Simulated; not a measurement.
# The CdS/CdSe superlattice along [001]: levels across the interface, part 3 of 3

How do the two sides of the CdS/CdSe superlattice along [001] line up? Spin–orbit coupling is left out of the bands throughout.

DFT, LDA, plane-wave PAW, default files, scalar-relativistic.

So far: Starting point; Relaxation; Bands by layer.

**3. Bands by layer (continued)**

Regions along c: CdS middle from 2.6 to 6.6 Å, CdSe middle from 13.7 to 17.8 Å.

The largest force component on a free atom is 0.020 eV/Å, so the atoms are at rest for these settings too.

**4. An end member: CdS**

System of this step: CdS. The structure is tetragonal, space group I-4m2 (No. 119). The conventional cell has a = 4.288 Å, b = 4.288 Å, c = 5.253 Å, α = 90.00°, β = 90.00°, γ = 90.00°. Cd has 4 S at 2.51 Å nearest. Nearest to S lie 4 Cd at 2.51 Å. Farther neighbours and most contacts between anions are not listed.

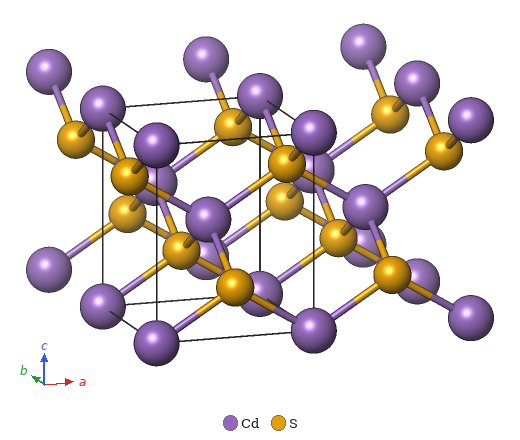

The cell of this step (cadmium purple, sulfur orange). 2×2×1 cells are drawn. Some periodic images of atoms are drawn too.

The pure end member fixes one end of the scale.

input.yaml reads:

```yaml
crystal:
  lattice:
    - [4.2876528406, 0.0, 0.0]
    - [0.0, 4.2876528406, 0.0]
    - [0.0, 0.0, 5.252814384]
  atoms:
    - { symbol: Cd, position: [0.0, 0.0, 0.0] }
    - { symbol: S, position: [0.5, 0.0, 0.25] }
    - { symbol: Cd, position: [0.5, 0.5, 0.5] }
    - { symbol: S, position: [0.0, 0.5, 0.75] }
kpoints:
  mp_grid: { grid: [8, 8, 6] }
scf:
  occupations: { method: fermi_dirac, width: 0.02 }
  n_extra_bands: 8
hamiltonian:
  xc: lda
  pseudopotentials: { kind: paw }
output:
  forces: true
  stress: true
  write_potential: true
  volumetric_format: []
  dos:
    projected: true
    de: 0.05
    e_range: [-30, 12]
    nscf_kmesh: { grid: [10, 10, 8] }
```

Run with:

```
dft run input.yaml --threads 3 --pin off --max-ram 8192MiB --backend cpu --events-out ev --progress --plain --runs-dir out
```

Numbers of over 12 decimals in the logs are rounded to 6 here.

Log:

```text
[...]
Crystal: 4 atoms, lattice volume = 96.568 Å³
Basis set: ecut = 420 eV, 1889 PW (Γ)
Bands: 34, of which v1, the nominal top of the filled ones, is band 26 counted from 1 (25 counted from 0)
Symmetry: 16 space group operations
[...]
k-points: 60 of 384 (time reversal used)
[...]
SCF iter   1: F=—  HF=-17977.235692 eV  |F-HF|=—  |Δ(HF+E_count)|=         —  Δρ=8.52e-3  dr2=6.85e-2  ethr=1.77e-3  ⟨swp⟩=6.3  Hψ=8503  notcnv=0  defer=1
[...]
SCF iter   7: F=-17977.213288 eV  HF=-17977.213288 eV  |F-HF|=1.18e-9  |Δ(HF+E_count)|=   8.42e-8  Δρ=2.43e-6  dr2=5.17e-9  ethr=1.92e-10  ⟨swp⟩=11.5  Hψ=12314  notcnv=0
SCF 1 converged in 7 iterations: F = -17977.213288 eV  dr2 = 5.17e-9
[...]
SCF converged after 7 iterations
Free energy (F): -17977.213288 eV
[...]
Internal energy: -17977.213288 eV  (E = F + TS)
E sigma→0 (E₀):  -17977.213288 eV
Fermi energy:    7.548212 eV
[...]
--- Stress (GPa, compression-positive) ---
       -2.238223       0.000000      -0.000000
        0.000000      -2.238223      -0.000000
       -0.000000      -0.000000       0.121691
  P = ⅓ Tr σ = -1.4516 GPa (-14.516 kbar)
--- Band table (eV; the first three rows and the last of 60) ---
  k-point 0: bands = [... 22 lower, 4.6432, 6.8589, 6.8589, 7.2070, 7.8894, 10.0295, 10.3263, 13.4554, ... 4 higher]
  k-point 1: bands = [... 22 lower, 4.7791, 6.4668, 6.6891, 6.6891, 8.7372, 10.1244, 10.5152, 12.9833, ... 4 higher]
  k-point 2: bands = [... 22 lower, 5.1548, 5.6047, 6.2476, 6.2476, 9.8391, 10.4760, 10.8289, 12.0156, ... 4 higher]
  k-point 59: bands = [... 22 lower, 4.5266, 4.5266, 4.7956, 4.7956, 12.5973, 12.5973, 12.7101, 12.7101, ... 4 higher]
```

The job ended after 19 s (3 threads of Intel Xeon at 2.80GHz (Skylake/Cascade Lake), shared host; peak memory 0.48 GiB).

Numbers from this step:

| Item | Value |
| --- | --- |
| free energy | -17977.2133 eV |
| Fermi energy | 7.548 eV |
| symmetry operations | 16 |
| pressure | -1.452 GPa |
| gap on the k-mesh | 0.6824 eV |
| share of occupied states in no projected shell | 0.0113 of the occupied states in the window |

Maxima picked by a test of local sharpness, so broad peaks and shoulders can be missing; peaks within 0.45 eV of a curve's cut are left out. Valence peaks, by row:

| photon energy (eV) | binding energy (eV) | height (% of the maximum within 13 eV) | main shell | its share (%) |
| --- | --- | --- | --- | --- |
| 21.2 | 7.709 | 100 | Cd 4d | 93.44 |
| 21.2 | 4.309 | 19.06 | S 3p | 91.93 |
| 21.2 | 1.659 | 35.48 | S 3p | 94.77 |
| 40.8 | 7.659 | 100 | Cd 4d | 99.81 |
| 400 | 12.16 | 9.031 | S 3s | 72.79 |
| 400 | 7.659 | 100 | Cd 4d | 98.88 |
| 400 | 4.309 | 4.704 | S 3p | 54.68 |
| 400 | 1.659 | 6.787 | S 3p | 72.72 |
| 1487 | 12.16 | 10.48 | S 3s | 75.35 |
| 1487 | 7.659 | 100 | Cd 4d | 99.32 |
| 8048 | 12.21 | 36.81 | S 3s | 86.04 |
| 8048 | 7.659 | 100 | Cd 4d | 97.92 |
| 8048 | 4.309 | 11.06 | Cd 5s | 70.72 |
| 8048 | 1.809 | 4.691 | Cd 4d | 35.33 |

From the valence-band maximum. Planar mean, electrostatic potential against z:

| z (Å) | planar mean, electrostatic potential (eV) |
| --- | --- |
| 0.0 | -1.47 |
| 0.5 | -1.15 |
| 1.0 | -1.83 |
| 1.5 | -1.83 |
| 2.0 | -1.32 |
| 2.5 | -1.40 |
| 3.0 | -1.15 |
| 3.5 | -1.79 |
| 4.0 | -1.84 |
| 4.5 | -1.59 |
| 5.0 | -1.26 |

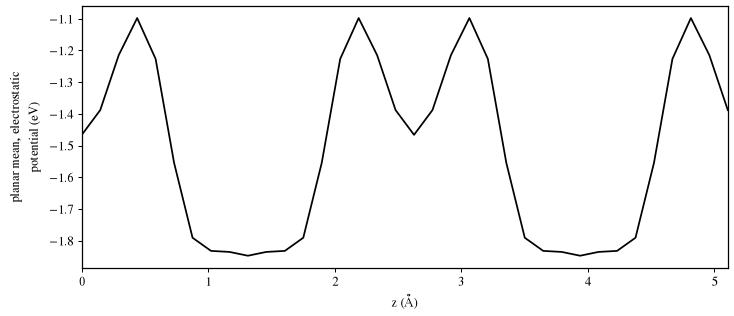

Planar mean, electrostatic potential, plotted against z.

Recipe: projected DOS times atomic cross section and asymmetry factor (unpolarised light, 90° from the beam), occupied states only, Fermi edge at 77 K, a Lorentzian width of 0.2 eV growing by 0.03 eV per eV of binding energy, and a resolution of 0.3 eV. Curves are cut 10 eV under the photon energy, above any shell that the free atom's threshold puts out of reach, or at the lower edge of the window: 11.1 eV at 21.2 eV, 14.2 eV at 40.8 eV, 14.2 eV at 400 eV, 14.2 eV at 1486.7 eV and 14.2 eV at 8047.8 eV. Matrix elements of the solid and inelastic losses aren't modelled, nor non-dipole terms, which matter above 3 keV.

Share of each shell in the spectrum's area (%), by photon energy:

| shell | 21.2 eV | 40.8 eV | 400 eV | 1486.7 eV | 8047.8 eV |
| --- | --- | --- | --- | --- | --- |
| Cd 5s | 0.0 | 0.1 | 0.6 | 1.1 | 8.5 |
| Cd 4d | 52.9 | 96.6 | 83.6 | 87.4 | 66.6 |
| S 3s | 0.0 | 1.5 | 5.7 | 7.1 | 22.0 |
| S 3p | 46.8 | 1.8 | 10.1 | 4.3 | 2.5 |

**5. An end member: CdSe**

System of this step: CdSe. Symmetry: I-4m2, No. 119, tetragonal system. Conventional cell: a = 4.288 Å, b = 4.288 Å, c = 5.928 Å, α = 90.00°, β = 90.00°, γ = 90.00°. Cd has 4 Se at 2.61 Å nearest. Se has 4 Cd at 2.61 Å nearest. Farther neighbours and most contacts between anions are not listed.

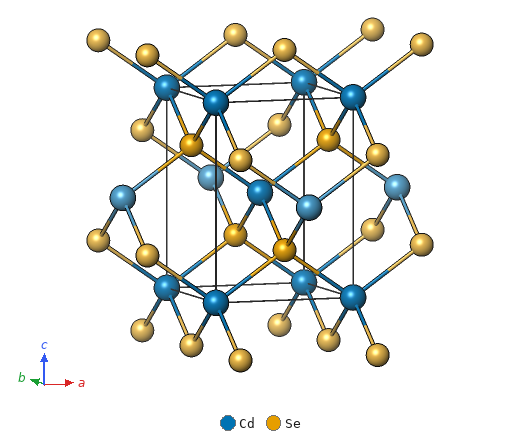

The cell of this step (cadmium blue, selenium orange). Some periodic images of atoms are drawn too.

The pure end member fixes one end of the scale.

input.yaml, the sections that differ from step 4:

```yaml
crystal:
  lattice:
    - [4.2876528406, 0.0, 0.0]
    - [0.0, 4.2876528406, 0.0]
    - [0.0, 0.0, 5.9277613926]
  atoms:
    - { symbol: Cd, position: [0.0, 0.0, 0.0] }
    - { symbol: Se, position: [0.5, 0.0, 0.25] }
    - { symbol: Cd, position: [0.5, 0.5, 0.5] }
    - { symbol: Se, position: [0.0, 0.5, 0.75] }
# kpoints, scf, hamiltonian, output: as in step 4
```

Log:

```text
[...]
Crystal: 4 atoms, lattice volume = 108.976 Å³
Basis set: ecut = 420 eV, 2115 PW (Γ)
Bands: 44, of which v1, the nominal top of the filled ones, is band 36 counted from 1 (35 counted from 0)
Symmetry: 16 space group operations
[...]
k-points: 60 of 384 (time reversal used)
[...]
SCF iter   1: F=—  HF=-27004.485631 eV  |F-HF|=—  |Δ(HF+E_count)|=         —  Δρ=7.15e-3  dr2=4.25e-2  ethr=1.77e-3  ⟨swp⟩=6.5  Hψ=9771  notcnv=0  defer=2
[...]
SCF iter   7: F=-27004.472310 eV  HF=-27004.472310 eV  |F-HF|=2.00e-8  |Δ(HF+E_count)|=   2.91e-7  Δρ=4.36e-6  dr2=2.61e-8  ethr=1.39e-10  ⟨swp⟩=12.5  Hψ=18238  notcnv=0
SCF 1 converged in 7 iterations: F = -27004.472310 eV  dr2 = 2.61e-8
  Residual-converged pass: ⟨swp⟩=1.0  Hψ=2881  notcnv=0  max |occ|·‖R‖ = 7.0e-9 eV (tolerance 1.0e-8 eV)  dr2=2.61e-8  dr2_onsite=1.20e-9  max |Δocc| = 4.3e-14
[...]
SCF converged after 7 iterations
Free energy (F): -27004.472310 eV
[...]
Internal energy: -27004.472309 eV  (E = F + TS)
E sigma→0 (E₀):  -27004.472310 eV
Entropy (-TS):   -0.000000 eV (-0.000 meV/atom)
Fermi energy:    7.845771 eV
[...]
--- Stress (GPa, compression-positive) ---
       -0.446570       0.000000       0.000000
        0.000000      -0.446570       0.000000
       -0.000000       0.000000      -0.041729
  P = ⅓ Tr σ = -0.3116 GPa (-3.116 kbar)
--- Band table (eV; the first three rows and the last of 60) ---
  k-point 0: bands = [... 32 lower, 5.5689, 7.6006, 7.6006, 7.6721, 8.0182, 10.4659, 11.1313, 13.4365, ... 4 higher]
  k-point 1: bands = [... 32 lower, 5.6814, 6.7916, 7.4238, 7.4238, 8.9622, 10.5774, 11.1956, 13.0354, ... 4 higher]
  k-point 2: bands = [... 32 lower, 5.9991, 5.9991, 6.9871, 6.9871, 10.0344, 10.8783, 11.2968, 12.2726, ... 4 higher]
  k-point 59: bands = [... 32 lower, 5.2180, 5.2180, 5.2517, 5.2517, 12.7362, 12.7362, 12.7592, 12.7592, ... 4 higher]
```

The job ended after 24 s (3 threads; peak memory 0.58 GiB; 48 s of CPU time).

This step gave:

* free energy: -27004.4723 eV
* Fermi energy: 7.846 eV
* pressure: -0.3116 GPa
* gap on the k-mesh: 0.3461 eV
* share of occupied states in no projected shell: 0.0111 of the occupied states in the window

This run's widths, added to any smearing of the DOS itself: Gaussian 0.2 eV, Lorentzian 0.05 eV. The intensity by binding energy, zero at the valence-band maximum; values in % of the maximum within 13 eV:

| binding energy (eV) | 21.2 eV | 150 eV | 1486.7 eV | 5950 eV |
| --- | --- | --- | --- | --- |
| 0 | 2.37 | 0.557 | 0.181 | 0.354 |
| 2 | 57.2 | 13.9 | 4.07 | 8.79 |
| 4 | 25.9 | 9.40 | 2.53 | 7.76 |
| 6 | 0.294 | 0.143 | 0.187 | 0.222 |
| 8 | 83.1 | 41.0 | 80.2 | 81.1 |
| 10 | 0.117 | 0.108 | 0.113 | 0.158 |
| 12 | - | 1.66 | 0.339 | 1.66 |
| 14 | - | 0.148 | 0.0393 | 0.153 |

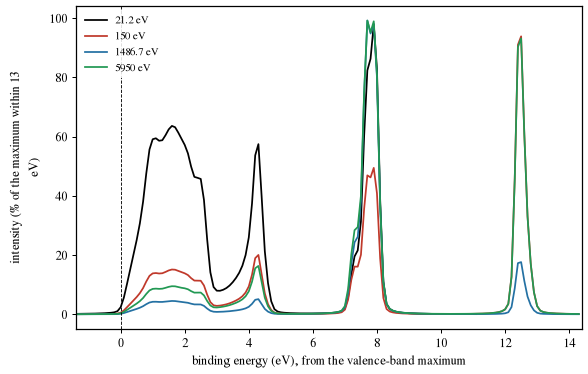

Intensity against binding energy.

From the valence-band maximum. Table of planar mean, electrostatic potential by z:

| z (Å) | planar mean, electrostatic potential (eV) |
| --- | --- |
| 0.0 | -1.57 |
| 0.5 | -0.925 |
| 1.0 | -0.591 |
| 1.5 | -0.182 |
| 2.0 | -0.660 |
| 2.5 | -0.940 |
| 3.0 | -1.55 |
| 3.5 | -0.910 |
| 4.0 | -0.521 |
| 4.5 | -0.192 |
| 5.0 | -0.729 |
| 5.5 | -0.978 |

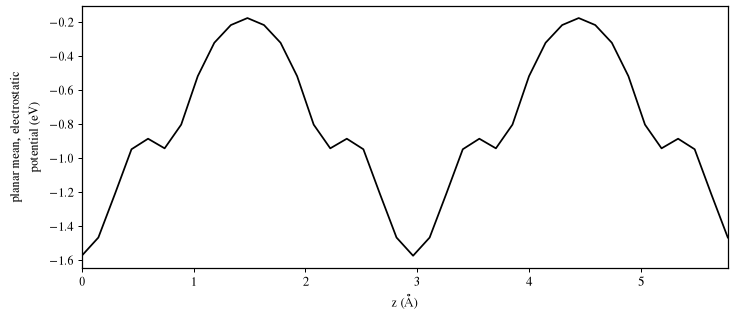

Planar mean, electrostatic potential, plotted against z.

Recipe: projected DOS times atomic cross section and asymmetry factor (linear light, 0° from the polarisation), occupied states only, Fermi edge at 300 K, a Lorentzian width of 0.05 eV growing by 0 eV per eV of binding energy, and a resolution of 0.2 eV. Curves are cut 10 eV under the photon energy, above any shell that the free atom's threshold puts out of reach, or at the lower edge of the window: 11.2 eV at 21.2 eV, 14.4 eV at 150 eV, 14.4 eV at 1486.7 eV and 14.4 eV at 5950 eV. Matrix elements of the solid and inelastic losses aren't modelled, nor non-dipole terms, which matter above 3 keV.

How the area divides among the shells (%):

| shell | 21.2 eV | 150 eV | 1486.7 eV | 5950 eV |
| --- | --- | --- | --- | --- |
| Cd 5s | 0.0 | 4.7 | 1.2 | 5.1 |
| Cd 4d | 22.3 | 25.5 | 78.3 | 48.1 |
| Se 4s | 0.0 | 35.8 | 8.2 | 30.0 |
| Se 4p | 77.5 | 33.8 | 12.2 | 16.6 |

Cross sections used, in Mb an electron:

| shell | 21.2 eV | 150 eV | 1486.7 eV | 5950 eV |
| --- | --- | --- | --- | --- |
| Cd 5s | 0.0084 | 0.012 | 3.6e-4 | 2.6e-5 |
| Cd 4d | 0.96 | 0.037 | 0.0026 | 3.2e-5 |
| Se 4s | - | 0.040 | 0.0011 | 6.6e-5 |
| Se 4p | 2.0 | 0.021 | 6.9e-4 | 1.9e-5 |

**6. Summary of results**

```
valence top of CdSe above that of CdS : +0.15 eV (mean potential over one period in the middle of each side, tied to the strained bulks)
gaps of the strained bulks            : CdS 0.68 eV, CdSe 0.35 eV
```

**Reading.** The valence top of CdSe above that of CdS comes to +0.15 eV. Step by step: the mean potential in the middle of the CdS side and of the CdSe side, each less its bulk's mean potential counted from that bulk's valence top, puts the two valence tops at -0.08 and +0.08 eV on the superlattice's scale. A full set of core levels wasn't obtained in this session. At 21.2 eV the valence spectrum has its highest listed peaks within 10.7 eV at 1.5 eV (Se 4p), 4.2 eV (Se 4p) and 7.8 eV (Cd 4d). At 1486.7 eV the valence spectrum has its highest listed peak within 13 eV at 7.7 eV (Cd 4d). The shell named is the one with most of the intensity, cross sections included, not always the one with most states there. In the main run, from 1486.7 eV towards hard X-rays the Se 4s share grows by 13 points, as its cross section falls more slowly with photon energy than those of the shells it gains on. Semilocal functionals put filled localised shells such as Cd 4d too near the top of the filled states. Spin–orbit coupling is left out, which matters for the heavy atoms here. The offset carries the semilocal error of both valence tops and lacks spin–orbit coupling, and each side is only a few planes thick. Semilocal gaps are too small as a rule.

[Logs are printed without paths, hosts, clocks, repeated set-up lines and the standing remarks that a program may print on its own settings, such as how far it seeks lower states.]

[Hosts, paths, dates, database ids (printed as entryN), source tags and the programs' standing remarks are cut or masked in the printed files.]

[Maps of the electrostatic potential energy from the program leave out the sawtooth potential of an applied field or a dipole correction, so their vacuum need not be flat; work functions include it.]
